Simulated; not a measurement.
# ScAl4As: what a guessed cell relaxes into

Where does this trial cell of ScAl4As go when cell and atoms are let free?

Computed with an electronic-structure code (DFT PBE, scalar-relativistic, plane waves, PAW, unless a step's input says otherwise).

**1. Starting point**

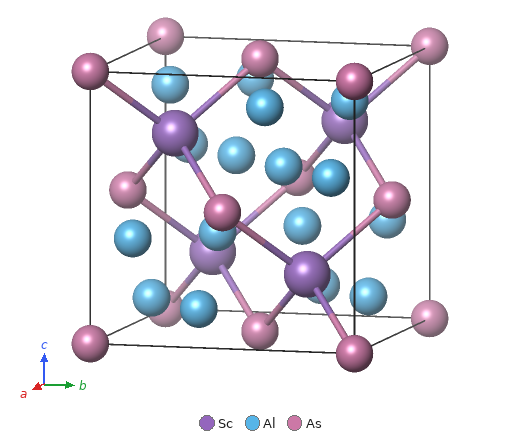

Start, viewed slightly off an axis; scandium purple, aluminium blue, arsenic pink. Atoms on the faces are drawn again on the opposite ones. The cell drawn here is the conventional one.

Coordinates:

```
Sc Al As
1.0
     0.00000    3.88298    3.88298
     3.88298    0.00000    3.88298
     3.88298    3.88298    0.00000
Sc Al As
1 4 1
Direct
  0.75000 0.75000 0.75000
  0.87500 0.37500 0.37500
  0.37500 0.37500 0.37500
  0.37500 0.87500 0.37500
  0.37500 0.37500 0.87500
  0.00000 0.00000 0.00000
```

The cell is invented: species swapped into a database cell of CaSmAl4 (F-43m, No. 216), with Sc on the Ca sites and As on the Sm sites. The dimensions are guesses.

**2. Probe: one point on a coarse mesh**

File input.yaml:

```yaml
crystal:
  lattice:
    - [0.0, 3.8829763, 3.8829763]
    - [3.8829763, 0.0, 3.8829763]
    - [3.8829763, 3.8829763, 0.0]
  atoms:
    - { symbol: Sc, position: [0.75, 0.75, 0.75] }
    - { symbol: Al, position: [0.875, 0.375, 0.375] }
    - { symbol: Al, position: [0.375, 0.375, 0.375] }
    - { symbol: Al, position: [0.375, 0.875, 0.375] }
    - { symbol: Al, position: [0.375, 0.375, 0.875] }
    - { symbol: As, position: [0.0, 0.0, 0.0] }
basis:
  ecutwfc: 420
kpoints:
  mp_grid: { grid: [4, 4, 4] }
hamiltonian:
  xc: pbe
scf:
  occupations: { method: gaussian, width: 0.1 }
  lower_state_search: "off"
output:
  forces: true
  stress: true
  eigenvalues: true
```

Command:

```console
dft run input.yaml --threads 1 --pin off --max-ram 2560MiB --backend cpu --events-out ev --progress --plain --runs-dir out
```

The log of the run (excerpt; [...] marks lines left out):

```text
Warning: RAYON_NUM_THREADS=1 ignored (pool sized by the plan → 1); use --threads N
[...]
Pseudopotentials: kind: paw
Pseudopotential: Sc, paw, valence charge 11, recommended cutoff 420 eV (normal), Sc.paw
Pseudopotential: Al, paw, valence charge 3, recommended cutoff 420 eV (normal), Al.paw
Pseudopotential: As, paw, valence charge 15, recommended cutoff 420 eV (normal), As.paw
Functional definition: PBE
[...]
Crystal: 6 atoms, lattice volume = 117.091 Å³
Basis set: ecut = 420 eV, 2277 PW (Γ), exchange–correlation on 80×80×80 points (8 copies of the dense FFT grid, shifted against one another)
Bands: 25, of which v1, the nominal top of the filled ones, is band 19 counted from 1 (18 counted from 0)
Symmetry: 24 space group operations
Space group: F-43m (ITA 216), of the structure as read, at distance tolerance 4.9e-5 Å
k-points: 8 of 64 (time reversal used)
[...]
SCF iter   1: F=—  HF=-9142.506980 eV  |F-HF|=—  |Δ(HF+E_count)|=         —  Δρ=3.69e-3  dr2=4.86e-2  ethr=1.77e-3  ⟨swp⟩=5.9  Hψ=935  notcnv=0
[...]
SCF iter   7: F=-9142.497132 eV  HF=-9142.497132 eV  |F-HF|=2.72e-8  |Δ(HF+E_count)|=   9.10e-8  Δρ=3.65e-6  dr2=3.18e-8  ethr=2.63e-10  ⟨swp⟩=7.2  Hψ=798  notcnv=0
[...]
SCF converged after 7 iterations
Free energy (F): -9142.497132 eV
[...]
E sigma→0 (E₀):  -9142.473207 eV
Entropy (-TS):   -0.047850 eV (-7.975 meV/atom)
Fermi energy:    8.090385 eV
[...]
--- Forces (eV/Å), atoms counted from 1 ---
  atom   1  Sc    -0.00000000     0.00000000     0.00000000
  atom   2  Al     0.11415084    -0.11415084    -0.11415084
  atom   3  Al     0.11415084     0.11415084     0.11415084
  atom   4  Al    -0.11415084     0.11415084    -0.11415084
  atom   5  Al    -0.11415084    -0.11415084     0.11415084
  atom   6  As     0.00000000     0.00000000     0.00000000
[...]
--- Stress (GPa, compression-positive) ---
       -4.951029       0.000000      -0.000000
        0.000000      -4.951029       0.000000
       -0.000000       0.000000      -4.951029
  P = ⅓ Tr σ = -4.9510 GPa (-49.510 kbar)
--- Band table (eV; the first three rows and the last of 8) ---
  k-point 0: bands = ["-41.6543", "-27.7801", "-27.7801", "-27.7801", "-27.7795", "-27.7795", "-20.2675", "-20.2675", "-20.2675", "-3.3637", "0.8095", "4.3636", "4.4913", "4.4913", "4.4913", "6.0472", "6.0472", "6.0472", "7.1175", "7.1175", "8.0129", "8.0129", "8.0129", "10.3774", "11.0619"]
[...]
```

Wall time 6.2 s (1 thread of Intel Xeon at 2.50GHz (Skylake/Cascade Lake), shared host); peak memory 0.37 GiB.

The probe gives pressure -5.0 GPa, largest force 0.20 eV/Å, gap on this mesh none (metal). A guess like this is first relaxed loosely on the coarse mesh.

**3. Rough relaxation on the coarse mesh**

Edit input.yaml of step 2 so:

```diff
@@ -25 +25,6 @@
   eigenvalues: true
+relax:
+  adjacent_minimum: "off"
+  f_tol: 0.04
+  max_steps: 70
+  cell: { stress_tol: 0.4 }
```

Command:

```console
dft run input.yaml --threads 1 --pin off --max-ram 2560MiB --backend cpu --events-out ev --progress --plain --runs-dir out
```

The log of the run:

```text
Warning: RAYON_NUM_THREADS=1 ignored (pool sized by the plan → 1); use --threads N
Engine: dft, x86_64-unknown-linux-gnu
[... 5 set-up lines as earlier in the session ...]
  parameter kappa = 0.804
  parameter beta = 0.06672455060314922
  exchange = pbe_x(kappa = kappa, mu = beta*pi^2/3)
  correlation = pbe_c(beta = beta)
Crystal: 6 atoms, lattice volume = 117.091 Å³
Basis set: ecut = 420 eV, 2277 PW (Γ), exchange–correlation on 80×80×80 points (8 copies of the dense FFT grid, shifted against one another)
Bands: 25, of which v1, the nominal top of the filled ones, is band 19 counted from 1 (18 counted from 0)
[... 2 set-up lines as earlier in the session ...]
k-points: 8 of 64 (time reversal used)
Non-local potential: Sc, projectors of the file, l = 0: 3, l = 1: 2, l = 2: 3, l = 3: 1
Non-local potential: Al, projectors of the file, l = 0: 2, l = 1: 2, l = 2: 1
Non-local potential: As, projectors of the file, l = 0: 2, l = 1: 2, l = 2: 3, l = 3: 1
PAW form: soft (Blöchl's): semilocal exchange-correlation on the pseudo side does not see the compensation charge
PAW one-centre angular grid: Sc, 590 points (default); XC on 64 Gauss nodes
PAW one-centre angular grid: Al, 110 points (default); XC on 64 Gauss nodes
PAW one-centre angular grid: As, 590 points (default); XC on 64 Gauss nodes
Initial density: superposition of atomic densities (neutral atoms: chi_scale 0, normalization atom), corrected by the library's trained network
Initial wavefunctions: pseudopotential atomic-orbital guess
Functional: x = pbe(κ = 0.804, μ = 0.2195149727645171), c = pbe(β = 0.06672455060314922)
SCF iter   1: F=—  HF=-9142.506980 eV  |F-HF|=—  |Δ(HF+E_count)|=         —  Δρ=3.69e-3  dr2=4.86e-2  ethr=1.77e-3  ⟨swp⟩=5.9  Hψ=935  notcnv=0
preconditioner: auto → Kerker (q_TF=auto, 2.262 Å⁻¹)  [metal: Δε(μ)=0.038 eV  Ē_g=5.865 eV  σ=0.100 eV  W_gap=0.21  n_scr=14 (ndim 8)  ℏωp=15.3 eV  f_vac=0.000  D(μ)=9.36/eV (n_scr^D=112)]
SCF iter   2: F=—  HF=-9142.499691 eV  |F-HF|=—  |Δ(HF+E_count)|=   7.29e-3  Δρ=1.84e-3  dr2=1.32e-2  ethr=1.28e-4  ⟨swp⟩=1.0  Hψ=264  notcnv=0
SCF iter   3: F=—  HF=-9142.497217 eV  |F-HF|=—  |Δ(HF+E_count)|=   2.47e-3  Δρ=3.91e-4  dr2=2.97e-4  ethr=3.47e-5  ⟨swp⟩=2.0  Hψ=248  notcnv=0
SCF iter   4: F=—  HF=-9142.497179 eV  |F-HF|=—  |Δ(HF+E_count)|=   3.84e-5  Δρ=1.02e-4  dr2=2.77e-5  ethr=7.82e-7  ⟨swp⟩=2.0  Hψ=347  notcnv=0
SCF iter   5: F=—  HF=-9142.497134 eV  |F-HF|=—  |Δ(HF+E_count)|=   4.49e-5  Δρ=4.47e-5  dr2=4.24e-6  ethr=7.28e-8  ⟨swp⟩=2.0  Hψ=345  notcnv=0
SCF iter   6: F=—  HF=-9142.497132 eV  |F-HF|=—  |Δ(HF+E_count)|=   1.29e-6  Δρ=1.53e-5  dr2=3.89e-7  ethr=1.12e-8  ⟨swp⟩=2.0  Hψ=347  notcnv=0
SCF iter   7: F=-9142.497132 eV  HF=-9142.497132 eV  |F-HF|=2.73e-8  |Δ(HF+E_count)|=   9.10e-8  Δρ=3.65e-6  dr2=3.18e-8  ethr=2.63e-10  ⟨swp⟩=7.2  Hψ=798  notcnv=0
SCF 1 converged in 7 iterations: F = -9142.497132 eV  dr2 = 3.18e-8
relax step   1: F+E_penalty+E_count = -9142.49713220 eV  Δ(F+E_penalty+E_count) = +0.000e0 eV  max|allowed force component| = 1.142e-1 eV/Å  Δτ_max = 0.0000 Å  P = -4.951 GPa  Ω = 117.091 Å³  (7 SCF iters, dr2 threshold 1.00e-7 eV, accepted)
Crystal: 6 atoms, lattice volume = 107.013 Å³
Basis set: ecut = 420 eV, 2085 PW (Γ), exchange–correlation on 80×80×80 points (8 copies of the dense FFT grid, shifted against one another)
Initial density: handed on by an earlier stage of this run
Initial wavefunctions: those handed on with the density
iter 1 solved again at ethr=7.10e-4 eV; its pass at ethr=3.10e-3 eV (dr2=2.70e-1 eV) is discarded
SCF iter   1: F=—  HF=-9142.688175 eV  |F-HF|=—  |Δ(HF+E_count)|=         —  Δρ=8.80e-3  dr2=2.70e-1  ethr=7.10e-4  ⟨swp⟩=1.0  Hψ=1197  notcnv=0
preconditioner: auto → Kerker (q_TF=auto, 2.296 Å⁻¹)  [metal: Δε(μ)=0.035 eV  Ē_g=6.141 eV  σ=0.100 eV  W_gap=0.19  n_scr=14 (ndim 8)  ℏωp=16.1 eV  f_vac=0.000  D(μ)=9.28/eV (n_scr^D=112)]
SCF iter   2: F=—  HF=-9142.651323 eV  |F-HF|=—  |Δ(HF+E_count)|=   3.69e-2  Δρ=4.89e-3  dr2=8.81e-2  ethr=7.10e-4  ⟨swp⟩=1.1  Hψ=201  notcnv=0
SCF iter   3: F=—  HF=-9142.633230 eV  |F-HF|=—  |Δ(HF+E_count)|=   1.81e-2  Δρ=8.20e-4  dr2=1.44e-3  ethr=2.32e-4  ⟨swp⟩=2.0  Hψ=259  notcnv=0
SCF iter   4: F=—  HF=-9142.632643 eV  |F-HF|=—  |Δ(HF+E_count)|=   5.87e-4  Δρ=3.65e-4  dr2=1.37e-4  ethr=3.79e-6  ⟨swp⟩=2.2  Hψ=351  notcnv=0
SCF iter   5: F=—  HF=-9142.632560 eV  |F-HF|=—  |Δ(HF+E_count)|=   8.26e-5  Δρ=8.09e-5  dr2=1.17e-5  ethr=3.60e-7  ⟨swp⟩=2.0  Hψ=346  notcnv=0
SCF iter   6: F=-9142.632557 eV  HF=-9142.632558 eV  |F-HF|=2.87e-7  |Δ(HF+E_count)|=   2.86e-6  Δρ=1.94e-5  dr2=5.41e-7  ethr=1.58e-9  ⟨swp⟩=4.2  Hψ=881  notcnv=0
SCF 2 converged in 6 iterations: F = -9142.632557 eV  dr2 = 5.41e-7
relax step   2: F+E_penalty+E_count = -9142.63255722 eV  Δ(F+E_penalty+E_count) = -1.354e-1 eV  max|allowed force component| = 4.517e-2 eV/Å  Δτ_max = 0.0139 Å  P = +1.367 GPa  Ω = 107.013 Å³  energy of the carried Pulay correction = +2.852e-3 eV  (6 SCF iters, dr2 threshold 6.00e-7 eV, accepted)
Crystal: 6 atoms, lattice volume = 109.043 Å³
Basis set: ecut = 420 eV, 2109 PW (Γ), exchange–correlation on 80×80×80 points (8 copies of the dense FFT grid, shifted against one another)
iter 1 solved again at ethr=3.52e-5 eV; its pass at ethr=3.10e-3 eV (dr2=1.34e-2 eV) is discarded
SCF iter   1: F=—  HF=-9142.642888 eV  |F-HF|=—  |Δ(HF+E_count)|=         —  Δρ=1.91e-3  dr2=1.34e-2  ethr=3.52e-5  ⟨swp⟩=1.9  Hψ=976  notcnv=0
preconditioner: auto → Kerker (q_TF=auto, 2.289 Å⁻¹)  [metal: Δε(μ)=0.028 eV  Ē_g=6.139 eV  σ=0.100 eV  W_gap=0.16  n_scr=14 (ndim 8)  ℏωp=15.9 eV  f_vac=0.000  D(μ)=9.40/eV (n_scr^D=112)]
SCF iter   2: F=—  HF=-9142.640522 eV  |F-HF|=—  |Δ(HF+E_count)|=   2.37e-3  Δρ=7.52e-4  dr2=1.75e-3  ethr=3.52e-5  ⟨swp⟩=2.0  Hψ=219  notcnv=0
SCF iter   3: F=—  HF=-9142.640082 eV  |F-HF|=—  |Δ(HF+E_count)|=   4.40e-4  Δρ=3.28e-4  dr2=3.76e-4  ethr=4.60e-6  ⟨swp⟩=2.9  Hψ=355  notcnv=0
SCF iter   4: F=—  HF=-9142.639954 eV  |F-HF|=—  |Δ(HF+E_count)|=   1.28e-4  Δρ=1.14e-4  dr2=1.65e-5  ethr=9.89e-7  ⟨swp⟩=2.0  Hψ=246  notcnv=0
SCF iter   5: F=-9142.639950 eV  HF=-9142.639951 eV  |F-HF|=4.23e-7  |Δ(HF+E_count)|=   3.78e-6  Δρ=1.68e-5  dr2=4.43e-7  ethr=1.58e-9  ⟨swp⟩=4.2  Hψ=985  notcnv=0
SCF 3 converged in 5 iterations: F = -9142.639950 eV  dr2 = 4.43e-7
relax step   3: F+E_penalty+E_count = -9142.63995009 eV  Δ(F+E_penalty+E_count) = -7.393e-3 eV  max|allowed force component| = 5.157e-3 eV/Å  Δτ_max = 0.0039 Å  P = -0.164 GPa  Ω = 109.043 Å³  energy of the carried Pulay correction = +2.257e-3 eV  (5 SCF iters, dr2 threshold 6.00e-7 eV, accepted)
Basis set: ecut = 420 eV, 2109 PW (Γ), exchange–correlation on 72×72×72 points (8 copies of the dense FFT grid, shifted against one another)
Initial wavefunctions: pseudopotential atomic-orbital guess (no wavefunctions were taken with the density)
iter 1 solved again at ethr=1.87e-7 eV; its pass at ethr=3.10e-3 eV (dr2=7.10e-5 eV) is discarded
SCF iter   1: F=—  HF=-9142.638306 eV  |F-HF|=—  |Δ(HF+E_count)|=         —  Δρ=6.35e-5  dr2=9.41e-7  ethr=1.87e-7  ⟨swp⟩=2.9  Hψ=1364  notcnv=0
preconditioner: auto → Kerker (q_TF=auto, 2.289 Å⁻¹)  [metal: Δε(μ)=0.033 eV  Ē_g=6.123 eV  σ=0.100 eV  W_gap=0.18  n_scr=14 (ndim 8)  ℏωp=15.9 eV  f_vac=0.000  D(μ)=9.53/eV (n_scr^D=112)]
SCF iter   2: F=—  HF=-9142.638292 eV  |F-HF|=—  |Δ(HF+E_count)|=   1.45e-5  Δρ=3.55e-5  dr2=4.13e-7  ethr=2.48e-9  ⟨swp⟩=2.0  Hψ=347  notcnv=0
SCF iter   3: F=—  HF=-9142.638292 eV  |F-HF|=—  |Δ(HF+E_count)|=   4.69e-7  Δρ=1.47e-5  dr2=1.09e-7  ethr=1.09e-9  ⟨swp⟩=1.0  Hψ=200  notcnv=0
iter 4 did not close the SCF: its close was put off for the readings that it lacked (scf_convergence_deferred on its scf_iter line)
SCF iter   4: F=-9142.638292 eV  HF=-9142.638292 eV  |F-HF|=2.82e-10  |Δ(HF+E_count)|=   6.19e-8  Δρ=1.71e-6  dr2=2.35e-9  ethr=2.88e-10  ⟨swp⟩=2.9  Hψ=354  notcnv=0
iter 5 did not close the SCF: its close was put off for the readings that it lacked (scf_convergence_deferred on its scf_iter line)
SCF iter   5: F=-9142.638292 eV  HF=-9142.638292 eV  |F-HF|=7.64e-11  |Δ(HF+E_count)|=  3.02e-10  Δρ=4.44e-7  dr2=2.41e-10  ethr=6.19e-12  ⟨swp⟩=3.0  Hψ=349  notcnv=0
SCF iter   6: F=-9142.638292 eV  HF=-9142.638292 eV  |F-HF|=7.28e-12  |Δ(HF+E_count)|=  3.09e-11  Δρ=6.37e-8  dr2=5.60e-12  ethr=1.00e-12  ⟨swp⟩=1.0  Hψ=582  notcnv=0
SCF 4 converged in 6 iterations: F = -9142.638292 eV  dr2 = 5.60e-12
relax step   4: F+E_penalty+E_count = -9142.63829250 eV  Δ(F+E_penalty+E_count) = +1.658e-3 eV  max|allowed force component| = 5.022e-3 eV/Å  Δτ_max = 0.0000 Å  P = -0.188 GPa  Ω = 109.043 Å³  stress off target by 1.88e-1 GPa  SCF on the basis re-selected at this cell (its energy is not comparable with the rows above)  (6 SCF iters)
basis re-selected at this cell: Δ(F+E_penalty+E_count) = +1.658e-3 eV, ΔP = -0.024 GPa vs the last step (what re-selecting the basis moved, of the pressure what is left beyond the Pulay correction that the steps carried, after the strain that the cell walked since its last selection, with what the two solves' SCF thresholds leave and, on support functions, any second-order correction that the steps lacked; it is no measure of the basis error at this ecutwfc). The dense FFT grid was sized anew with the basis: this SCF ran on 36×36×36 points, the steps before it on 40×40×40, so part of this shift can come from that change (see relax.cell in the input reference). This SCF's stress stands 1.88e-1 GPa from its target on what of the cell is left free (relax.cell.stress_tol is 4.00e-1 GPa) and its largest allowed force component is 5.02e-3 eV/Å (relax.f_tol is 4.00e-2 eV/Å): within both
SCF converged after 6 iterations
Free energy (F): -9142.638292 eV
Harris-Foulkes:  -9142.638292 eV  (|F-HF|=7.28e-12)
Internal energy: -9142.590658 eV  (E = F + TS)
E sigma→0 (E₀):  -9142.614475 eV
Entropy (-TS):   -0.047634 eV (-7.939 meV/atom)
Fermi energy:    8.869367 eV
--- Per-component energies (eV) ---
  E_band       = -374.166586
  E_kinetic    = 453.693129
  E_local      = -3100.851338  (includes V_loc(G=0)·N_el)
  E_nonlocal   = -545.789813
  E_hartree    = 1520.551250
  E_xc         = -342.451745
  E_vxc        = -324.106019  (∫ρ·V_xc dr)
  E_paw        = -4659.898175  (= ΣΔE_a)
  E_vpaw       = 101.785009  (= ΣTr[D̂ρ^β])
  E_aug_tail   = 0.000010  (compensation charges beyond the density's cutoff)
  E_ewald      = -2467.843975
  E_smearing   = -0.047634  (= −TS)
  E_closure    = 0.000000  (closes the sum)
  Σ components = -9142.638292   (vs F -9142.638292, Δ=0.00e0)
--- Forces (eV/Å), atoms counted from 1 ---
  atom   1  Sc     0.00000000     0.00000000     0.00000000
  atom   2  Al     0.00502170    -0.00502170    -0.00502170
  atom   3  Al     0.00502170     0.00502170     0.00502170
  atom   4  Al    -0.00502170     0.00502170    -0.00502170
  atom   5  Al    -0.00502170    -0.00502170     0.00502170
  atom   6  As     0.00000000     0.00000000     0.00000000
  max |Σ_I F_I| component: 1.80e-16 eV/Å
--- Stress (GPa, compression-positive) ---
       -0.187708      -0.000000      -0.000000
       -0.000000      -0.187708       0.000000
       -0.000000       0.000000      -0.187708
  P = ⅓ Tr σ = -0.1877 GPa (-1.877 kbar)
--- Band table (eV; the first three rows and the last of 8) ---
  k-point 0: bands = ["-40.6017", "-27.0197", "-27.0197", "-27.0197", "-27.0190", "-27.0190", "-19.2339", "-19.2339", "-19.2339", "-2.9313", "1.5426", "5.0072", "5.0286", "5.0286", "5.0286", "6.8716", "6.8716", "6.8716", "7.8094", "7.8094", "8.7971", "8.7971", "8.7971", "11.3722", "12.1709"]
  k-point 1: bands = ["-40.6017", "-27.0197", "-27.0197", "-27.0197", "-27.0190", "-27.0190", "-19.2351", "-19.2341", "-19.2341", "-2.6315", "0.9505", "3.6613", "4.8722", "4.8722", "5.5616", "6.4389", "6.4389", "7.9363", "8.0852", "8.0852", "9.5299", "9.9628", "9.9628", "11.7454", "12.1468"]
  k-point 2: bands = ["-40.6016", "-27.0197", "-27.0197", "-27.0197", "-27.0190", "-27.0190", "-19.2364", "-19.2342", "-19.2342", "-2.2190", "0.2701", "3.0609", "4.7535", "4.7535", "5.6062", "6.0680", "6.0680", "8.7257", "8.7257", "8.8044", "10.6233", "11.1371", "11.1371", "11.8001", "11.8001"]
  k-point 7: bands = ["-40.6016", "-27.0197", "-27.0197", "-27.0196", "-27.0191", "-27.0190", "-19.2356", "-19.2355", "-19.2348", "-2.0135", "1.1135", "1.2588", "3.0191", "5.5244", "5.7158", "6.7270", "7.7785", "8.8974", "9.3836", "9.6601", "9.9084", "10.2108", "11.7079", "11.7724", "11.7875"]
--- Relaxed structure (3 steps of the walk, 3 accepted, 1 SCFs on fresh bases) ---
  F+E_penalty+E_count = -9142.63829250 eV   max|allowed force component| = 5.022e-3 eV/Å   (the final SCF, on the basis selected at the relaxed cell)
  cell:  # Å, volume = 109.0426 Å³
    - [2.267440554638538e-33, 3.7918870360169854, 3.7918870360169854]
    - [3.7918870360169854, 3.592237283191391e-33, 3.7918870360169854]
    - [3.7918870360169854, 3.7918870360169854, 2.7515008977636187e-33]
  atoms:
    - { symbol: Sc, position: [0.7500000000000001, 0.7500000000000001, 0.7500000000000001] }
    - { symbol: Al, position: [0.8727625242690313, 0.37574582524365635, 0.3757458252436564] }
    - { symbol: Al, position: [0.37574582524365635, 0.37574582524365635, 0.37574582524365635] }
    - { symbol: Al, position: [0.37574582524365635, 0.8727625242690313, 0.3757458252436564] }
    - { symbol: Al, position: [0.37574582524365635, 0.37574582524365635, 0.8727625242690313] }
    - { symbol: As, position: [-2.7921936388988904e-20, -8.376580916696568e-20, -2.792193638898854e-20] }
```

It took 24 s on 1 thread of Intel Xeon at 2.50GHz (Skylake/Cascade Lake), shared host; peak memory 0.39 GiB.

Step by step:

```csv
step,energy from step 1 (eV/cell),largest force component (eV/Å),pressure (GPa),volume (Å³)
1,0.0000,0.1142,-4.95,117.09
2,-0.1354,0.0452,1.37,107.01
3,-0.1428,0.0052,-0.16,109.04
4,-0.1412,0.0050,-0.19,109.04
```

Step 1 is the start. Step 4 repeats the geometry before it on a plane-wave basis chosen anew for that cell, so its energy need not be comparable with the rows above.

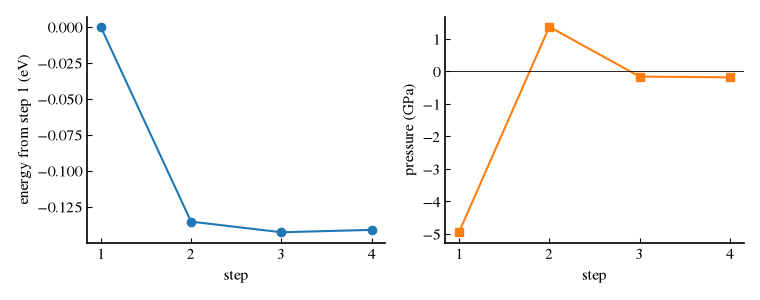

Energy and pressure along the relaxation.

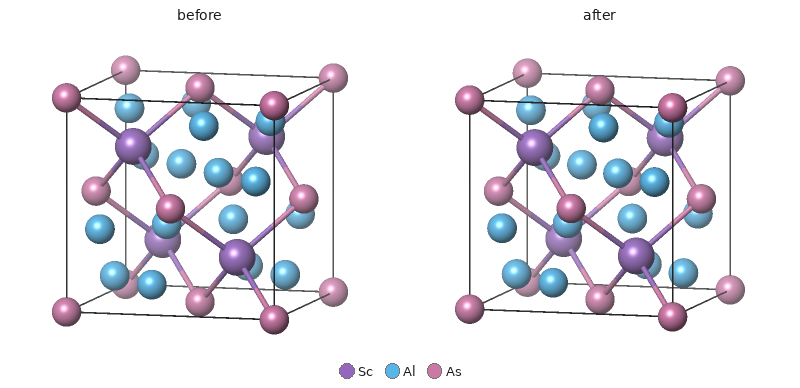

Before and after, at one scale.

Lengths and angles in the start's conventional setting:

|  | before | after | change |
| --- | --- | --- | --- |
| a (Å) | 7.766 | 7.584 | -2.3 % |
| b (Å) | 7.766 | 7.584 | -2.3 % |
| c (Å) | 7.766 | 7.584 | -2.3 % |
| volume (Å³/atom) | 19.52 | 18.17 | -6.9 % |
| shortest distance (Å) | 2.746 | 2.665 | -2.9 % |
| space group (0.01 Å) | F-43m | F-43m | same |

Forces and stress were held to the start's 24 operations: a distortion of lower symmetry was not tested.

[end of part 1 of 2]
